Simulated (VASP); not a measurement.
# Majority and minority states of Ga₂CoO₄

Ga₂CoO₄ in the cubic space group Fd3̄m, a = 8.353 Å. An r²SCAN calculation by VASP (8 × 8 × 8 k-points). Moments: Co 2.7 μB, all in one direction. Other orders can lie lower. Projections count the spheres around the atoms.

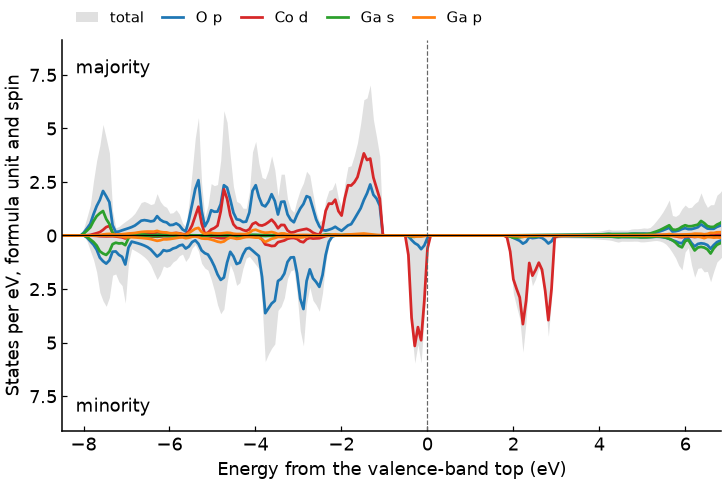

Filled majority states outnumber filled minority ones by 3.00 per formula unit: that is the net spin moment in μB. The gap is 1.5 eV wide, both spins counted. Averaged over filled and empty states, the Co d states of the two spins are centred at −2.7 and 0.8 eV, an exchange splitting of 3.5 eV.

r²SCAN as a rule gives too small a gap.

Cost of the run (VASP, SCF and DOS, r2SCAN, spin-polarised, Ga2CoO4, 14 atoms, k-mesh 8×8×8, cutoff 520 eV): 7.2 min of wall time on 8 MPI ranks of Intel Xeon 6975P-C (Granite Rapids), shared host.
